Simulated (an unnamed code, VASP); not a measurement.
# Re2C in two plane-wave programs

Wanted: the spread between two codes on one cell, functional and k mesh.

Method: plane waves, with VASP 6.6.1 beside it; relaxation of cell and atoms at r2SCAN with D4, in the unnamed code.

## (1) Set-up

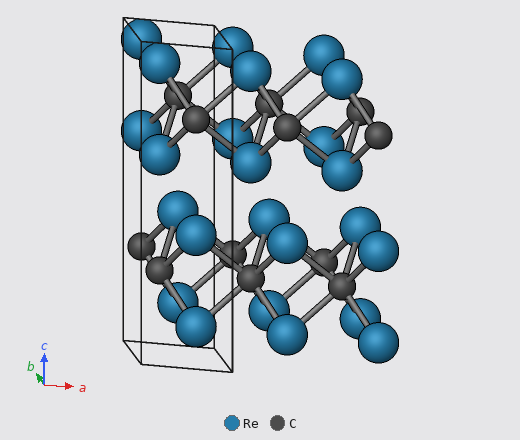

Start, viewed slightly off an axis; rhenium blue, carbon dark grey. 3×2×1 cells are drawn.

## (2) the unnamed code: relaxation of cell and atoms, r2SCAN with D4

The unnamed code runs on its default PAW (the set named soft_2) files.

The relaxed volume is the usual yardstick between codes: its relative difference is about their pressure difference at one cell divided by the bulk modulus.

Input file input.yaml:

```yaml
crystal:
  lattice:
    - [2.8557741595, 0.0, 0.0]
    - [-1.4278870797, 2.4731729696, 0.0]
    - [0.0, 0.0, 9.86285972]
  atoms:
    - { symbol: Re, position: [0.33333333, 0.66666667, 0.60834981] }
    - { symbol: Re, position: [0.66666667, 0.33333333, 0.10834981] }
    - { symbol: Re, position: [0.66666667, 0.33333333, 0.39165019] }
    - { symbol: Re, position: [0.33333333, 0.66666667, 0.89165019] }
    - { symbol: C, position: [0.33333333, 0.66666667, 0.25] }
    - { symbol: C, position: [0.66666667, 0.33333333, 0.75] }
hamiltonian:
  xc: r2scan
  pseudopotentials: { kind: paw }
  dispersion: d4
kpoints:
  mp_grid: { grid: [9, 9, 3] }
scf:
  occupations: { method: fermi_dirac, width: 0.05 }
relax:
  f_tol: 0.01
  max_steps: 60
  cell: { stress_tol: 0.05 }
output:
  forces: true
  stress: true
```

Command:

```bash
$ dft run input.yaml --threads 4 --pin off --max-ram 9216MiB --backend cpu --events-out ev --progress --plain --runs-dir out
```

Numbers of over 12 decimals in the logs are rounded to 6 here.

Output:

```text
Engine: dft, aarch64-unknown-linux-gnu
Pseudopotentials: kind: paw
Pseudopotential: Re, paw, valence charge 15, recommended cutoff 500 eV (meta_gga), Re.paw
Pseudopotential: C, paw, valence charge 4, recommended cutoff 500 eV (meta_gga), C.paw
Functional definition: r2SCAN
  parameter k0 = 0.174
  parameter k1 = 0.065
  parameter a1 = 4.9479
  exchange = r2scan_x(k0 = k0, k1 = k1, a1 = a1)
  correlation = r2scan_c
Crystal: 6 atoms, lattice volume = 69.660 Å³
Basis set: ecut = 500 eV, 1751 PW (Γ), exchange–correlation on 96×96×288 points (64 copies of the dense FFT grid, shifted against one another)
Bands: 41, of which v1, the nominal top of the filled ones, is band 34 counted from 1 (33 counted from 0)
Symmetry: 24 space group operations
Space group: P63/mmc (ITA 194), of the structure as read, at distance tolerance 4.1e-5 Å
k-points: 24 of 243
Non-local potential: Re, projectors of the file, l = 0: 3, l = 1: 2, l = 2: 2, l = 3: 1
Non-local potential: C, projectors of the file, l = 0: 2, l = 1: 2, l = 2: 1
PAW form: soft (Blöchl's): semilocal exchange-correlation on the pseudo side does not see the compensation charge
PAW frozen core: Re, regenerated for the run's functional (the file was generated under x = pbe(κ = 0.804, μ = 0.219515), c = pbe(β = 0.066725))
PAW frozen core: C, regenerated for the run's functional (the file was generated under x = pbe(κ = 0.804, μ = 0.219515), c = pbe(β = 0.066725))
PAW one-centre angular grid: Re, 590 points (default); XC on 160 Gauss nodes
PAW one-centre angular grid: C, 302 points (default); XC on 239 of its mesh's 2573 points in the sphere
Initial density: superposition of atomic densities (neutral atoms: chi_scale 0, normalization atom), corrected by the library's trained network
Initial wavefunctions: pseudopotential atomic-orbital guess
Functional: x = r2scan, c = r2scan; τ floored in thin density (d = 2e-4 eV/Å³)
SCF iter   1: F=—  HF=-44027.999821 eV  |F-HF|=—  |Δ(HF+E_count)|=         —  Δρ=1.61e-2  dr2=2.05e-1  dr2_τ=5.72e-1  ethr=1.77e-3  ⟨swp⟩=6.0  Hψ=3608  notcnv=0
preconditioner: auto → Kerker (q_TF=auto, 2.717 Å⁻¹)  [metal: Δε(μ)=0.051 eV  Ē_g=7.636 eV  σ=0.050 eV  W_gap=0.25  n_scr=26 (ndim 8)  ℏωp=26.7 eV  f_vac=0.000  D(μ)=2.53/eV (n_scr^D=14)]
SCF iter   2: F=—  HF=-44028.151424 eV  |F-HF|=—  |Δ(HF+E_count)|=   1.52e-1  Δρ=7.71e-3  dr2=2.75e-2  dr2_τ=4.80e-3  ethr=3.02e-4  ⟨swp⟩=2.0  Hψ=1737  notcnv=0  defer=17
SCF iter   3: F=—  HF=-44028.163060 eV  |F-HF|=—  |Δ(HF+E_count)|=   1.16e-2  Δρ=3.16e-3  dr2=4.69e-3  dr2_τ=3.87e-4  ethr=4.05e-5  ⟨swp⟩=2.0  Hψ=1328  notcnv=0  defer=17
SCF iter   4: F=—  HF=-44028.165396 eV  |F-HF|=—  |Δ(HF+E_count)|=   2.34e-3  Δρ=4.13e-4  dr2=1.42e-4  dr2_τ=9.68e-6  ethr=6.89e-6  ⟨swp⟩=2.0  Hψ=1400  notcnv=0  defer=17
SCF iter   5: F=—  HF=-44028.165423 eV  |F-HF|=—  |Δ(HF+E_count)|=   2.73e-5  Δρ=1.24e-4  dr2=1.45e-5  dr2_τ=1.32e-6  ethr=2.08e-7  ⟨swp⟩=2.3  Hψ=1524  notcnv=0  defer=17
SCF iter   6: F=—  HF=-44028.165420 eV  |F-HF|=—  |Δ(HF+E_count)|=   3.24e-6  Δρ=2.52e-5  dr2=2.90e-7  dr2_τ=2.37e-8  ethr=2.14e-8  ⟨swp⟩=2.0  Hψ=1398  notcnv=0  defer=17
SCF iter   7: F=-44028.165420 eV  HF=-44028.165420 eV  |F-HF|=4.39e-9  |Δ(HF+E_count)|=   2.09e-7  Δρ=4.58e-6  dr2=8.77e-9  dr2_τ=2.12e-9  ethr=1.47e-10  ⟨swp⟩=4.7  Hψ=3422  notcnv=0
SCF 1 converged in 7 iterations: F = -44028.165420 eV  dr2 = 8.77e-9
  greatest PAW one-centre occupation: 1.000 electrons in one spin orbital (limit 2), on the Re atom at site 3 (counted from 0), in its partial waves of l = 0
relax step   1: F+E_penalty+E_count = -44028.16541987 eV  Δ(F+E_penalty+E_count) = +0.000e0 eV  max|allowed force component| = 4.391e-3 eV/Å  Δτ_max = 0.0000 Å  P = -5.407 GPa  Ω = 69.660 Å³  (7 SCF iters, dr2 threshold 1.00e-7 eV, accepted)
[...]
relax step   2: F+E_penalty+E_count = -44028.12860166 eV  Δ(F+E_penalty+E_count) = +3.682e-2 eV  max|allowed force component| = 6.579e-1 eV/Å  Δτ_max = 0.0120 Å  P = +8.291 GPa  Ω = 67.419 Å³  energy of the carried Pulay correction = +6.553e-4 eV  (6 SCF iters, dr2 threshold 6.00e-7 eV, rejected (line search))
[...]
relax step   3: F+E_penalty+E_count = -44028.18108082 eV  Δ(F+E_penalty+E_count) = -1.566e-2 eV  max|allowed force component| = 5.386e-2 eV/Å  Δτ_max = 0.0013 Å  P = -0.414 GPa  Ω = 68.817 Å³  energy of the carried Pulay correction = +2.425e-4 eV  (9 SCF iters, accepted)
[...]
relax step   4: F+E_penalty+E_count = -44028.18128341 eV  Δ(F+E_penalty+E_count) = -2.026e-4 eV  max|allowed force component| = 1.216e-2 eV/Å  Δτ_max = 0.0007 Å  P = -0.004 GPa  Ω = 68.752 Å³  energy of the carried Pulay correction = +2.613e-4 eV  (4 SCF iters, dr2 threshold 4.77e-7 eV, accepted)
[...]
relax step   5: F+E_penalty+E_count = -44028.18128902 eV  Δ(F+E_penalty+E_count) = -5.608e-6 eV  max|allowed force component| = 2.786e-4 eV/Å  Δτ_max = 0.0002 Å  P = -0.001 GPa  Ω = 68.752 Å³  energy of the carried Pulay correction = +2.613e-4 eV  (5 SCF iters, dr2 threshold 9.24e-9 eV, accepted)
[...]
relax step   6: F+E_penalty+E_count = -44028.18104040 eV  Δ(F+E_penalty+E_count) = +2.486e-4 eV  max|allowed force component| = 2.249e-4 eV/Å  Δτ_max = 0.0000 Å  P = -0.003 GPa  Ω = 68.752 Å³  stress off target by 4.75e-3 GPa  SCF on the basis re-selected at this cell (its energy is not comparable with the rows above)  (4 SCF iters)
basis re-selected at this cell: Δ(F+E_penalty+E_count) = +2.486e-4 eV, ΔP = -0.002 GPa vs the last step (what re-selecting the basis moved, of the pressure what is left beyond the Pulay correction that the steps carried, after the strain that the cell walked since its last selection, with what the two solves' SCF thresholds leave and, on support functions, any second-order correction that the steps lacked; it is no m [...]
SCF converged after 4 iterations
Free energy (F): -44028.181040 eV
Harris-Foulkes:  -44028.181040 eV  (|F-HF|=5.82e-11)
Internal energy: -44028.161484 eV  (E = F + TS)
E sigma→0 (E₀):  -44028.171262 eV
Entropy (-TS):   -0.019556 eV (-3.259 meV/atom)
Fermi energy:    23.176768 eV
--- Per-component energies (eV) ---
  E_band       = -321.004058
  E_kinetic    = 2351.050192
  E_local      = -3245.187338  (includes V_loc(G=0)·N_el)
  E_nonlocal   = 245.761830
  E_hartree    = 1162.730579
  E_xc         = -1645.994430
  E_vxc        = -1497.774169  (∫ρ·V_xc dr)
  E_paw        = -34956.292116  (= ΣΔE_a)
  E_vpaw       = -577.988681  (= ΣTr[D̂ρ^β])
  E_aug_tail   = -0.000131  (compensation charges beyond the density's cutoff)
  E_vtau       = 77.672980  (kinetic-family band-sum trace: ∫τ·v_τ [+ j·A + Jᵃ·Aᵃ] dr)
  E_ewald      = -7937.216248
  E_disp       = -1.080792  (pairwise vdW)
  E_core_change = -1.933030  (= ΣΔE_core)
  E_smearing   = -0.019556  (= −TS)
  E_closure    = -0.000000  (closes the sum)
  Σ components = -44028.181040   (vs F -44028.181040, Δ=0.00e0)
--- Forces (eV/Å), atoms counted from 1 ---
  atom   1  Re     0.00000000    -0.00000000     0.00022486
  atom   2  Re    -0.00000000     0.00000000     0.00022486
  atom   3  Re    -0.00000000     0.00000000    -0.00022486
  atom   4  Re     0.00000000    -0.00000000    -0.00022486
  atom   5  C     -0.00000000     0.00000000    -0.00000000
  atom   6  C      0.00000000    -0.00000000     0.00000000
  max |Σ_I F_I| component: 3.01e-17 eV/Å
--- Stress (GPa, compression-positive) ---
       -0.002575       0.000000      -0.000000
        0.000000      -0.002575       0.000000
       -0.000000       0.000000      -0.004755
  P = ⅓ Tr σ = -0.0033 GPa (-0.033 kbar)
--- Relaxed structure (5 steps of the walk, 4 accepted, 1 SCFs on fresh bases) ---
  F+E_penalty+E_count = -44028.18104040 eV   max|allowed force component| = 2.249e-4 eV/Å   (the final SCF, on the basis selected at the relaxed cell)
  cell:  # Å, volume = 68.7523 Å³
    - [2.841452, -2.8722592978352408e-11, 0]
    - [-1.420726, 2.460769, 0]
    - [0, 0, 9.832772]
  atoms:
    - { symbol: Re, position: [0.333333, 0.666667, 0.608311] }
    - { symbol: Re, position: [0.666667, 0.333333, 0.108311] }
    - { symbol: Re, position: [0.666667, 0.333333, 0.391689] }
    - { symbol: Re, position: [0.333333, 0.666667, 0.891689] }
    - { symbol: C, position: [0.333333, 0.666667, 0.250000] }
    - { symbol: C, position: [0.666667, 0.333333, 0.750000] }
```

The job ended after 25 s (4 threads of Arm Neoverse N1, shared host; peak memory 0.59 GiB).

## (3) VASP: relaxation of cell and atoms, r2SCAN with D4

The same cell, functional, mesh and smearing now go to VASP, with its own data sets and cutoff.

Lines of VASP's logs that name or quote its potential files are left out.

Input file INCAR:

```
SYSTEM = Re2C
PREC = Accurate
ENCUT = 560
EDIFF = 1E-06
NELM = 100
ISMEAR = -1
SIGMA = 0.05
LREAL = .FALSE.
ALGO = Normal
METAGGA = R2SCAN
IVDW = 13
VDW_S6 = 1
VDW_S8 = 0.6018749
VDW_A1 = 0.51559235
VDW_A2 = 5.77342911
LASPH = .TRUE.
NBANDS = 24
LORBIT = 11
LWAVE = .FALSE.
LCHARG = .FALSE.
KPAR = 4
IBRION = 2
NSW = 60
ISIF = 3
EDIFFG = -0.01
```

Input file POSCAR:

```
Re2C
1.0
    2.8557741595      0.0000000000      0.0000000000
   -1.4278870797      2.4731729696      0.0000000000
    0.0000000000      0.0000000000      9.8628597200
Re C
4 2
Direct
    0.3333333300      0.6666666700      0.6083498100
    0.6666666700      0.3333333300      0.1083498100
    0.6666666700      0.3333333300      0.3916501900
    0.3333333300      0.6666666700      0.8916501900
    0.3333333300      0.6666666700      0.2500000000
    0.6666666700      0.3333333300      0.7500000000
```

Input file KPOINTS:

```
Automatic mesh
0
Gamma
9 9 3
0 0 0
```

The projector-augmented-wave data sets are Re and C (PBE family, release 64).

Command:

```bash
$ mpirun -np 4 vasp_std
```

Output:

```text
[banner, memory and clock lines left out]
running    4 mpi-ranks, on    1 nodes
 distrk:  each k-point on    1 cores,    4 groups
 distr:  one band on    1 cores,    1 groups

 POSCAR found type information on POSCAR ReC
 POSCAR found :  2 types and       6 ions
|                                                                             |
|               ----> ADVICE to this user running VASP <----                  |
|                                                                             |
|     You enforced a specific xc type in the INCAR file but a different       |
|     [... a line on the potential file left out ...]
|     I HOPE YOU KNOW WHAT YOU ARE DOING!                                     |
|                                                                             |

 LDA part: xc-table for (None), standard interpolation
 POSCAR, INCAR and KPOINTS ok, starting setup
 FFT: planning ... GRIDC
 FFT: planning ... GRID_SOFT
 FFT: planning ... GRID
 WAVECAR not read
 entering main loop
       N       E                     dE             d eps       ncg     rms          rms(c)
DAV:   1     0.127611948704E+03    0.12761E+03   -0.17226E+04  2112   0.202E+03
DAV:   2    -0.189792490669E+03   -0.31740E+03   -0.29524E+03  2192   0.803E+02
DAV:   3    -0.231561180325E+03   -0.41769E+02   -0.39325E+02  2152   0.415E+02
DAV:   4    -0.237169652206E+03   -0.56085E+01   -0.54122E+01  2040   0.102E+02
DAV:   5    -0.237701431034E+03   -0.53178E+00   -0.52543E+00  2104   0.262E+01    0.673E+01
DAV:   6    -0.230295544463E+03    0.74059E+01   -0.28793E+01  2280   0.733E+01    0.234E+01
DAV:   7    -0.230041459346E+03    0.25409E+00   -0.48076E+00  1984   0.227E+01    0.992E+00
DAV:   8    -0.230035787829E+03    0.56715E-02   -0.48779E-01  2000   0.127E+01    0.824E-01
DAV:   9    -0.230019424039E+03    0.16364E-01   -0.13146E-01  2184   0.413E+00    0.320E-01
DAV:  10    -0.230020811964E+03   -0.13879E-02   -0.18898E-02  2056   0.206E+00    0.382E-01
DAV:  11    -0.230020574664E+03    0.23730E-03   -0.23629E-03  2168   0.793E-01    0.131E-01
DAV:  12    -0.230020638180E+03   -0.63517E-04   -0.12978E-03  2256   0.416E-01    0.759E-02
DAV:  13    -0.230020618635E+03    0.19546E-04   -0.69335E-05  1976   0.119E-01    0.708E-02
DAV:  14    -0.230020599809E+03    0.18826E-04   -0.11637E-04  2248   0.122E-01    0.551E-03
DAV:  15    -0.230020599306E+03    0.50311E-06   -0.11812E-05  1664   0.445E-02    0.115E-02
DAV:  16    -0.230020598650E+03    0.65557E-06   -0.73698E-07  1152   0.262E-02
   1 F= -.23108977E+03 E0= -.23108013E+03  d E =-.231090E+03
[...]
2 F= -.23101707E+03 E0= -.23100799E+03  d E =0.726995E-01
[...]
3 F= -.23109766E+03 E0= -.23108814E+03  d E =-.788380E-02
[...]
4 F= -.23109700E+03 E0= -.23108774E+03  d E =0.653703E-03
 trial-energy change:    0.000654  1 .order    0.000604   -0.002188    0.003396
 step:   0.3216(harm=  0.3323)  dis= 0.00149  next Energy=  -231.098068 (dE=-0.412E-03)
 bond charge predicted
       N       E                     dE             d eps       ncg     rms          rms(c)
DAV:   1    -0.230020666313E+03   -0.13263E-03   -0.11014E-01  1768   0.488E+00    0.248E-01
DAV:   2    -0.230021154950E+03   -0.48864E-03   -0.49148E-03  1992   0.102E+00    0.110E-01
DAV:   3    -0.230021154228E+03    0.72233E-06   -0.49058E-04  2088   0.385E-01    0.331E-02
DAV:   4    -0.230021155616E+03   -0.13884E-05   -0.37097E-05  1968   0.982E-02    0.213E-02
DAV:   5    -0.230021155238E+03    0.37847E-06   -0.66953E-06  1344   0.419E-02
   5 F= -.23109808E+03 E0= -.23108866E+03  d E =-.426758E-03
 curvature:  -0.17 expect dE=-0.106E-05 dE for cont linesearch -0.101E-05
 trial: gam=-0.04357 g(F)=  0.334E-05 g(S)=  0.281E-05 ort = 0.125E-03 (trialstep = 0.743E+00)
 search vector abs. value=  0.304E-06
 reached required accuracy - stopping structural energy minimisation
```

Parts of OUTCAR (step 3):

```text
ion  position               nearest neighbor table
   1  0.333  0.667  0.608-   6 2.16   6 2.16   6 2.16   3 2.70   3 2.70   3 2.70   4 2.79
   2  0.667  0.333  0.108-   5 2.16   5 2.16   5 2.16   4 2.70   4 2.70   4 2.70   3 2.79
   3  0.667  0.333  0.392-   5 2.16   5 2.16   5 2.16   1 2.70   1 2.70   1 2.70   2 2.79
   4  0.333  0.667  0.892-   6 2.16   6 2.16   6 2.16   2 2.70   2 2.70   2 2.70   1 2.79
   5  0.333  0.667  0.250-   2 2.16   3 2.16   2 2.16   3 2.16   2 2.16   3 2.16
   6  0.667  0.333  0.750-   1 2.16   4 2.16   1 2.16   4 2.16   1 2.16   4 2.16

  LATTYP: Found a hexagonal cell.
 ALAT       =     2.8557741595
 C/A-ratio  =     3.4536553555

 Subroutine GETGRP returns: Found 24 space group operations
 (whereof 12 operations were pure point group operations)

The static configuration has the point symmetry D_3d.
 The point group associated with its full space group is D_6h.

 Found     24 irreducible k-points:

   k-points           NKPTS =     24   k-points in BZ     NKDIM =     24   number of bands    NBANDS=     24

   dimension x,y,z NGX =    24 NGY =   24 NGZ =   80
   dimension x,y,z NGXF=    48 NGYF=   48 NGZF=  160

   ENCUT  =  560.0 eV  41.16 Ry    6.42 a.u.   5.51  5.51 19.03*2*pi/ulx,y,z

   NELECT =      36.0000    total number of electrons

 k-points in reciprocal lattice and weights: Automatic mesh
   0.00000000  0.00000000  0.00000000       0.004
   0.11111111  0.00000000  0.00000000       0.025
   0.22222222  0.00000000  0.00000000       0.025
   0.33333333  0.00000000  0.00000000       0.025
   0.44444444  0.00000000  0.00000000       0.025
   0.11111111  0.11111111  0.00000000       0.025
   0.22222222  0.11111111  0.00000000       0.049
   0.33333333  0.11111111  0.00000000       0.049
   0.44444444  0.11111111  0.00000000       0.025
[...]
0.33333333  0.22222222  0.33333333       0.099
   0.33333333  0.33333333  0.33333333       0.016

 average (electrostatic) potential at core
       1 -44.4724       2 -44.4724       3 -44.4724       4 -44.4724       5 -48.7832
       6 -48.7832

 E-fermi :   8.7416

 k-point     1 :       0.0000    0.0000    0.0000
  band No.  band energies     occupation
    ...
     14       6.5992      2.00000
     15       6.5992      2.00000
     16       6.7165      2.00000
     17       6.7165      2.00000
     18       6.7853      2.00000
     19       9.0711      0.00274
     20       9.1271      0.00090
     21       9.1271      0.00090
     22       9.2767      0.00004
     23       9.2767      0.00004
    ...

 k-point     2 :       0.1111    0.0000    0.0000
  band No.  band energies     occupation
    ...
     15       6.5533      2.00000
     16       6.6669      2.00000
     17       6.7001      2.00000
     18       7.0482      2.00000
     19       7.5952      2.00000
     20       9.1172      0.00109
     21       9.1336      0.00079
     22       9.5216      0.00000
     23      10.3650      0.00000
     24      10.8082      0.00000

 k-point     3 :       0.2222    0.0000    0.0000
  band No.  band energies     occupation
    ...
     15       6.0881      2.00000
     16       6.6161      2.00000
     17       7.2512      2.00000
     18       7.4336      2.00000
     19       7.9873      2.00000
     20       9.2426      0.00009
     21       9.3720      0.00001
     22      10.1098      0.00000
     23      10.7286      0.00000
     24      11.5000      0.00000

  DFT-D4 for vdW energy calculation

  Edisp (eV):   -1.07693

  Total      -0.00836    -0.00836     0.01449    -0.00000    -0.00000     0.00000
  in kB      -0.19390    -0.19390     0.33627    -0.00000    -0.00000     0.00000
  external pressure =       -0.02 kB  Pullay stress =        0.00 kB

  energy-cutoff  :      560.00
  volume of cell :       69.06
      direct lattice vectors                 reciprocal lattice vectors
     2.845850747 -0.000000000  0.000000000     0.351388772  0.202874402  0.000000000
    -1.422925373  2.464579042 -0.000000000     0.000000000  0.405748805  0.000000000
    -0.000000000 -0.000000000  9.845782658     0.000000000  0.000000000  0.101566329

 POSITION                                       TOTAL-FORCE (eV/Angst)
 -----------------------------------------------------------------------------------
     -0.00000      1.64305      5.98625         0.000000     -0.000000     -0.004159
      1.42293      0.82153      1.06336         0.000000      0.000000     -0.004159
      1.42293      0.82153      3.85953         0.000000      0.000000      0.004159
     -0.00000      1.64305      8.78242         0.000000     -0.000000      0.004159
     -0.00000      1.64305      2.46145        -0.000000      0.000000     -0.000000
      1.42293      0.82153      7.38434        -0.000000     -0.000000     -0.000000
 -----------------------------------------------------------------------------------
    total drift:                               -0.000001      0.000001     -0.000000

  FREE ENERGIE OF THE ION-ELECTRON SYSTEM (eV)
  ---------------------------------------------------
  free  energy   TOTEN  =      -231.0980823250 eV

  energy  without entropy=     -231.0792420572  energy(sigma->0) =     -231.08866219

 reached required accuracy - stopping structural energy minimisation

 total charge
# of ion       s       p       d       tot
------------------------------------------
    1        0.584   0.770   4.904   6.257
    2        0.584   0.770   4.904   6.257
    3        0.584   0.770   4.904   6.257
    4        0.584   0.770   4.904   6.257
    5        0.874   1.533   0.000   2.407
    6        0.874   1.533   0.000   2.407
--------------------------------------------------
tot          4.082   6.146  19.614  29.842

[... 3 further parts left out ...]
```

## (4) Side by side

Known differences besides the PAW data sets themselves: VASP keeps PBE cores, the unnamed code makes them for the functional; both relaxations stop at a tolerance, which leaves soft axes loose, and VASP keeps its plane-wave basis; the data sets hold 68 valence electrons in the unnamed code (default PAW (the set named soft_2) files) and 36 in VASP; the cutoff is 500 eV in the unnamed code and 560 eV in VASP; the unnamed code adds a Pulay correction to the stress that steers its cell, VASP none. Total energies have different zeros and are not compared.

Compared:

| quantity | unnamed code | VASP | difference |
| --- | --- | --- | --- |
| volume (Å³) | 68.75 | 69.06 | -0.44 % |
| edge a after relaxation, in the typed setting (Å) | 2.841 | 2.846 | -0.15 % |
| edge c after relaxation, in the typed setting (Å) | 9.833 | 9.846 | -0.13 % |

The walks stopped with 0.00 GPa left in the unnamed code and 0.00 GPa in VASP; each walk ends within a tolerance, so the volume difference is uncertain by about these residues over the bulk modulus, most in soft cells.

## (5) Outcome

| Quantity | Value |
| --- | --- |
| difference in volume (relaxation of cell and atoms, r2SCAN with D4) | -0.44 % |

**Reading.** The difference in volume is -0.44 % (relaxation of cell and atoms, r2SCAN with D4), within the 1.2 % picked in this series as the mark of a large difference, as far as the stopping tolerances let one tell. How closely two codes agree says nothing of how well the functional describes the real material.

[Lines on the potential files, build, host, timing and source positions are cut from VASP's logs without a mark.]

[Logs are printed without paths, hosts, clocks, repeated set-up lines and the standing remarks that a program may print on its own settings, such as how far it seeks lower states.]

[Hosts, paths, dates, database ids (printed as entryN), source tags and the programs' standing remarks are cut or masked in the printed files.]
